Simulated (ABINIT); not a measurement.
## A GW chain in ABINIT: GaP (P6_3mc)

Aim: the G0W0 gap of GaP (P6_3mc) on LDA, step by step.

Main program and level: ABINIT 10.8.3; LDA and many-body steps on it, plane waves.

### 1. The structure

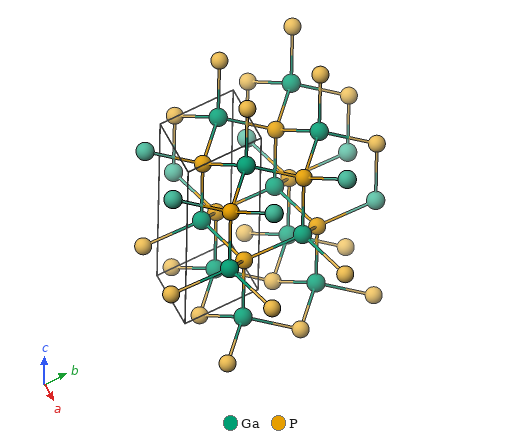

The cell as given, slightly off an axis (gallium teal, phosphorus orange). 2×2×1 cells are drawn. Some periodic images of atoms are drawn too.

Structure file:

```cif
data_structure
_symmetry_space_group_name_H-M 'P6_3mc'
_symmetry_Int_Tables_number 186
_cell_length_a 3.8417
_cell_length_b 3.8417
_cell_length_c 6.3329
_cell_angle_alpha 90.000
_cell_angle_beta 90.000
_cell_angle_gamma 120.000
_cell_volume 80.94
loop_
_atom_site_label
_atom_site_type_symbol
_atom_site_symmetry_multiplicity
_atom_site_Wyckoff_symbol
_atom_site_fract_x
_atom_site_fract_y
_atom_site_fract_z
_atom_site_occupancy
Ga1 Ga 2 b 0.66667 0.33333 0.50005 1
P1 P 2 b 0.66667 0.33333 0.87395 1
```

The cell and positions are those that the Materials Project relaxed with its own functionals (PBE, PBE+U or r2SCAN), kept fixed. This is not the form that GaP usually takes at ambient conditions.

### 2. Ground state

This step: ABINIT 10.8.3; DFT, LDA, plane waves, norm-conserving pseudopotentials.

The ground-state density comes first.

File run.abi:

```
acell 3*1.0 Angstrom
rprim 
  3.841718884622 -0.000000000005 0.000000000000
  -1.920859442307 3.327026148284 0.000000000000
  0.000000000000 0.000000000000 6.332932730000
ntypat 2
znucl 31 15
natom 4
typat 1 1 2 2
xred 
  0.666666666667 0.333333333333 0.500054490000
  0.333333333333 0.666666666667 0.000054490000
  0.666666666667 0.333333333333 0.873945510000
  0.333333333333 0.666666666667 0.373945510000
pp_dirpath "pseudos"
pseudos "Ga.upf, P.upf"
ecut 45
ngkpt 6 6 4
nshiftk 1
shiftk 0 0 0
kptopt 1
chksymbreak 0
nband 32
occopt 1
tolvrs 1e-10
nstep 60
prtwf 0
optforces 0
optstress 0
indata_prefix "in"
outdata_prefix "out"
tmpdata_prefix "tmp"
```

Started as:

```bash
$ OMP_NUM_THREADS=1 mpirun -n 4 abinit run.abi > log
```

Numbers of over 12 decimals in the logs are rounded to 6 here.

The log of the run:

```text
.Version 10.8.3 of ABINIT. v10.8.2 released Aug 2026.

 Symmetries : space group P6_3 m c (#186); Bravais hP (primitive hexag.)
================================================================================
 Values of the parameters that define the memory need of the present run
     intxc =       0    ionmov =       0      iscf =       7    lmnmax =       6
     lnmax =       6     mgfft =      75  mpssoang =       3    mqgrid =    3614
     natom =       4  nloc_mem =       1    nspden =       1   nspinor =       1
    nsppol =       1      nsym =      12    n1xccc =    2501    ntypat =       2
    occopt =       1   xclevel =       1
-    mband =          32        mffmem =           1         mkmem =           6
       mpw =        7904          nfft =      151875          nkpt =          21
================================================================================
  Rough estimation (10% accuracy) of disk space for files :
================================================================================

--------------------------------------------------------------------------------
------------- Echo of variables that govern the present computation ------------
--------------------------------------------------------------------------------
 -outvars: echo values of preprocessed input variables --------
            acell      1.8897261259E+00  1.8897261259E+00  1.8897261259E+00 Bohr

      chksymbreak           0
             ecut      4.50000000E+01 Hartree
-          fftalg         312

              ixc       -1012
              kpt      0.00000000E+00  0.00000000E+00  0.00000000E+00
                       1.66666667E-01  0.00000000E+00  0.00000000E+00
                       3.33333333E-01  0.00000000E+00  0.00000000E+00
                       5.00000000E-01  0.00000000E+00  0.00000000E+00
                       1.66666667E-01  1.66666667E-01  0.00000000E+00
                       3.33333333E-01  1.66666667E-01  0.00000000E+00
                       3.33333333E-01  3.33333333E-01  0.00000000E+00
                       0.00000000E+00  0.00000000E+00  2.50000000E-01
                       1.66666667E-01  0.00000000E+00  2.50000000E-01
   [... 10 further rows ...]
                       3.33333333E-01  1.66666667E-01  5.00000000E-01
                       3.33333333E-01  3.33333333E-01  5.00000000E-01
         kptrlatt        6    0    0      0    6    0      0    0    4
          kptrlen      4.35587793E+01
P           mkmem           6
            natom           4
            nband          32
            ngfft          45      45      75
             nkpt          21
            nstep          60
             nsym          12
           ntypat           2
              occ      2.000000  2.000000  2.000000  2.000000  2.000000  2.000000
                       2.000000  2.000000  2.000000  2.000000  2.000000  2.000000
                       2.000000  2.000000  2.000000  2.000000  2.000000  2.000000
                       2.000000  2.000000  2.000000  2.000000  2.000000  2.000000
                       2.000000  2.000000  0.000000  0.000000  0.000000  0.000000
                       0.000000  0.000000
        optforces           0
        optstress           0
            prtwf           0
            rprim      3.8417188846E+00 -5.0000000000E-12  0.0000000000E+00
[...]
spgroup         186

           tolvrs      1.00000000E-10

             xred      6.6666666667E-01  3.3333333333E-01  5.0005449000E-01
[...]
znucl       31.00000   15.00000

================================================================================

 chkinp: Checking input parameters for consistency.

================================================================================
== DATASET  1 ==================================================================
-   mpi_nproc: 4, omp_nthreads: 1 (-1 if OMP is not activated)

--- !DatasetInfo
iteration_state: {dtset: 1, }
dimensions: {natom: 4, nkpt: 21, mband: 32, nsppol: 1, nspinor: 1, nspden: 1, mpw: 7904, }
cutoff_energies: {ecut:  45.0, pawecutdg:  -1.0, }
electrons: {nelect:   5.20000000E+01, charge:   0.00000000E+00, occopt:   1.00000000E+00, tsmear:   1.00000000E-02, }

 Real(R)+Recip(G) space primitive vectors, cartesian coordinates (Bohr,Bohr^-1):
 R(1)=  7.2597965  0.0000000  0.0000000  G(1)=  0.1377449  0.0795271  0.0000000
 R(2)= -3.6298983  6.2871682  0.0000000  G(2)=  0.0000000  0.1590541  0.0000000
 R(3)=  0.0000000  0.0000000 11.9675084  G(3)=  0.0000000  0.0000000  0.0835596
 Unit cell volume ucvol=  5.4623972E+02 bohr^3
 Angles (23,13,12)=  9.00000000E+01  9.00000000E+01  1.20000000E+02 degrees

 getcut: wavevector=  0.0000  0.0000  0.0000  ngfft=  45  45  75
         ecut(hartree)=     45.000   => boxcut(ratio)=   2.00704

--- Pseudopotential description ------------------------------------------------
- Ga Generated using ONCVPSP code by D. R. Hamann
- 31.00000  21.00000  180309                  znucl, zion, pspdat
12 -1012 2 -1 1858                            pspcod,pspxc,lmax,lloc,mmax
     nproj     2     2     2
  pspatm : epsatm=   21.89818218
         --- l  ekb(1:nproj) -->
[...]
pspatm: atomic psp has been read  and splines computed

- P Generated using ONCVPSP code by D. R. Hamann
- 15.00000   5.00000  180309                  znucl, zion, pspdat
12 -1012 2 -1 1298                            pspcod,pspxc,lmax,lloc,mmax
     nproj     2     2     2
  pspatm : epsatm=    7.03163270
         --- l  ekb(1:nproj) -->
[...]
pspatm: atomic psp has been read  and splines computed

   3.00870075E+03                                ecore*ucvol(ha*bohr**3)
--------------------------------------------------------------------------------

_setup2: Arith. and geom. avg. npw (full set) are    7874.757    7874.740

================================================================================

--- !BeginCycle
iteration_state: {dtset: 1, }
solver: {iscf: 7, nstep: 60, nline: 4, wfoptalg: 0, }
tolerances: {tolvrs: 1.00E-10, }

     iter   Etot(hartree)      deltaE(h)  residm     vres2
 ETOT  1  -501.29421013570    -5.013E+02 6.748E-01 1.281E+04
 ETOT  2  -505.56820962646    -4.274E+00 7.053E-02 2.477E+04
 ETOT  3  -509.25864569667    -3.690E+00 4.627E-02 3.664E+03
 ETOT  4  -509.58907153289    -3.304E-01 5.324E-02 1.650E+03
 ETOT  5  -509.80010831661    -2.110E-01 3.236E-03 3.095E+02
 ETOT  6  -509.80900942393    -8.901E-03 2.726E-03 2.330E+02
 ETOT  7  -509.84702490512    -3.802E-02 1.072E-03 2.797E+00
 ETOT  8  -509.84757868969    -5.538E-04 1.080E-03 1.920E-01
 ETOT  9  -509.84761038090    -3.169E-05 3.166E-04 9.978E-05
 ETOT 10  -509.84761040692    -2.602E-08 3.925E-04 2.389E-05
 ETOT 11  -509.84761041660    -9.681E-09 1.190E-04 8.848E-07
 ETOT 12  -509.84761041673    -1.322E-10 1.476E-04 5.358E-08
 ETOT 13  -509.84761041677    -3.934E-11 4.111E-05 7.605E-10
 ETOT 14  -509.84761041675     2.484E-11 4.054E-05 3.446E-11

 At SCF step   14       vres2   =  3.45E-11 < tolvrs=  1.00E-10 =>converged.

--- !ResultsGS
iteration_state: {dtset: 1, }
comment   : Summary of ground state results
lattice_vectors:
- [  7.2597965,  -0.0000000,   0.0000000, ]
- [ -3.6298983,   6.2871682,   0.0000000, ]
- [  0.0000000,   0.0000000,  11.9675084, ]
lattice_lengths: [   7.25980,    7.25980,   11.96751, ]
lattice_angles: [ 90.000,  90.000, 120.000, ] # degrees, (23, 13, 12)
lattice_volume:   5.4623972E+02
convergence: {deltae:  2.484E-11, res2:  3.446E-11, residm:  4.054E-05, diffor:  0.000E+00, }
etotal    :  -5.09847610E+02
entropy   :   0.00000000E+00
fermie    :   1.90282554E-01
cartesian_stress_tensor: null
pressure_GPa: null
xred      :
- [  6.6667E-01,   3.3333E-01,   5.0005E-01, Ga]
- [  3.3333E-01,   6.6667E-01,   5.4490E-05, Ga]
- [  6.6667E-01,   3.3333E-01,   8.7395E-01,  P]
- [  3.3333E-01,   6.6667E-01,   3.7395E-01,  P]
cartesian_forces: null
force_length_stats: {min: null, max: null, mean: null, }

 Integrated electronic density in atomic spheres:
 ------------------------------------------------
 Atom  Sphere_radius  Integrated_density
[...]
4        2.00000          2.78645267
================================================================================

 ----iterations are completed or convergence reached----

 Mean square residual over all n,k,spin=   11.272E-08; max=  40.541E-06
 reduced coordinates (array xred) for    4 atoms
       0.666666666667      0.333333333333      0.500054490000
       0.333333333333      0.666666666667      0.000054490000
       0.666666666667      0.333333333333      0.873945510000
       0.333333333333      0.666666666667      0.373945510000
 rms dE/dt=  0.0000E+00; max dE/dt=  0.0000E+00; dE/dt below (all hartree)
    1       0.000000000000      0.000000000000      0.000000000000
    2       0.000000000000      0.000000000000      0.000000000000
    3       0.000000000000      0.000000000000      0.000000000000
    4       0.000000000000      0.000000000000      0.000000000000

 cartesian coordinates (angstrom) at end:
    1      1.920859     1.109009     3.166811
    2      2.67e-12     2.218017     0.000345082
    3      1.920859     1.109009     5.534638
    4      2.67e-12     2.218017     2.368172
 length scales=  1.889726125908  1.889726125908  1.889726125908 bohr
              =  1.000000000000  1.000000000000  1.000000000000 angstroms
 prteigrs : about to open file out_EIG
 Fermi (or HOMO) energy (hartree) =   0.19028   Average Vxc (hartree)=  -0.37344
 Eigenvalues (hartree) for nkpt=  21  k points:
 kpt#   1, nband= 32, wtk=  0.00694, kpt=  0.0000  0.0000  0.0000 (reduced coord)
  -5.06017   -5.06017   -3.26492   -3.26488   -3.26479   -3.26479   -3.26477   -3.26477
  -0.35645   -0.35352   -0.35338   -0.35338   -0.35287   -0.35287   -0.35042   -0.35042
  -0.34976   -0.34976   -0.27408   -0.19806   -0.06094    0.14412    0.14412    0.18338
   0.19028    0.19028    0.23396    0.24928    0.32060    0.32060    0.33439    0.39004
 prteigrs : prtvol=0 or 1, do not print more k-points.

--- !EnergyTerms
iteration_state     : {dtset: 1, }
comment             : Components of total free energy in Hartree
kinetic             :  2.45123001443487E+02
hartree             :  2.32353667392515E+02
xc                  : -5.46010186013996E+01
Ewald energy        : -2.23644656091344E+02
psp_core            :  5.50802268582141E+00
local_psp           : -5.98205716982539E+02
non_local_psp       : -1.16380910263286E+02
total_energy        : -5.09847610416746E+02
total_energy_eV     : -1.38736602536405E+04
band_energy         : -6.65046193217248E+01

== END DATASET(S) ==============================================================
================================================================================

 -outvars: echo values of variables after computation  --------
           etotal     -5.0984761042E+02
            nband          32
             nkpt          21
          spgroup         186
 [... the other variables as echoed above ...]

 Calculation completed.
```

It took 1.9 min on 4 MPI ranks of Intel Xeon 6975P-C (Granite Rapids), shared host; peak memory 0.48 GiB.

This step gave:

```yaml
total_energy: -13873.6603 eV
gap: 1.189 eV
k_of_the_valence_top: 0, 0, 0
k_of_the_conduction_bottom: 0, 0, 0
least_direct_gap: 1.189 eV
```

The gap is direct, at Γ.

(Part 1 of 3 ends here.)

[Paths, hosts, dates, memory and timing lines, banners, echoed tables and standing remarks are left out of the program output.]

[Logs are printed without paths, hosts, clocks, repeated set-up lines and the standing remarks that a program may print on its own settings, such as how far it seeks lower states.]

[Runs of the session that timed out or met a known fault of the program may be left out.]

[Hosts, paths, dates, database ids (printed as entryN), source tags and the programs' standing remarks are cut or masked in the printed files.]

[G0W0 gaps are taken among the corrected bands and points alone; a level outside them can change the order at an edge.]

[Where the unnamed code stands beside ABINIT at settings called matched, ABINIT's density can come from a denser mesh and the files from another edition; pairs whose starting gaps differed by over 0.03 eV were left out, so agreement reads better than it is.]
